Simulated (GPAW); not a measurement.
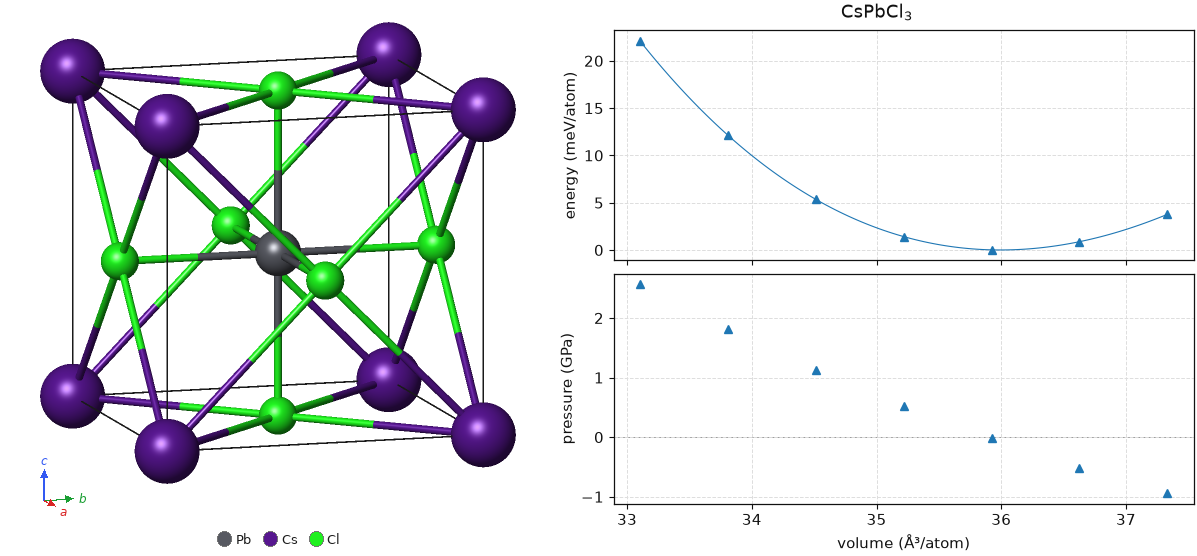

The figure shows the energy and pressure against volume for CsPbCl₃, space group Pm-3m (No. 221). The conventional cell is drawn beside the plot.

The given structure:
```cif
data_structure
_symmetry_space_group_name_H-M 'P 1'
_symmetry_Int_Tables_number 1
_cell_length_a 5.6050
_cell_length_b 5.6050
_cell_length_c 5.6050
_cell_angle_alpha 90.000
_cell_angle_beta 90.000
_cell_angle_gamma 90.000
_cell_volume 176.09
loop_
_atom_site_label
_atom_site_type_symbol
_atom_site_fract_x
_atom_site_fract_y
_atom_site_fract_z
_atom_site_occupancy
Pb1 Pb 0.50000 0.50000 0.50000 1
Cs1 Cs 0.00000 0.00000 0.00000 1
Cl1 Cl 0.50000 0.00000 0.50000 1
Cl2 Cl 0.00000 0.50000 0.50000 1
Cl3 Cl 0.50000 0.50000 0.00000 1
```

How it was computed, with GPAW 26.7.0: PAW DFT in plane waves, on a grid or in atomic orbitals, no spin polarisation; energies at scaled volumes of the given cell, shape and fractions fixed, counted from the fit's minimum, third-order Birch-Murnaghan fit. Level: r2SCAN with D3(BJ).

k mesh 4×4×4; occupations Fermi–Dirac; smearing width 0.05 eV; potentials GPAW PAW data sets (gpaw data 1.2.1); wave cutoff 600 eV; program settings basis pw.

### Give the fitted equation-of-state parameters.

A third-order Birch–Murnaghan fit gives V0 = 35.99 Å³/atom, B0 = 26 GPa and B′ = 4.7.

### What does the pressure do across the range?

It falls from 2.57 GPa at volume 33.10 Å³/atom to −0.94 GPa at 37.33 Å³/atom, and changes sign near 35.90 Å³/atom.

Limits of the calculation: the fit and the printed pressures don't fully agree, or the minimum lies near the end of the range; spin-orbit coupling left out, heavy elements.

Timing: the r2SCAN+D3(BJ) equation of state behind this (5 atoms in its input) needed 5.8 min on one thread of AMD EPYC 9R45 (Zen 5). The host was shared with other jobs.
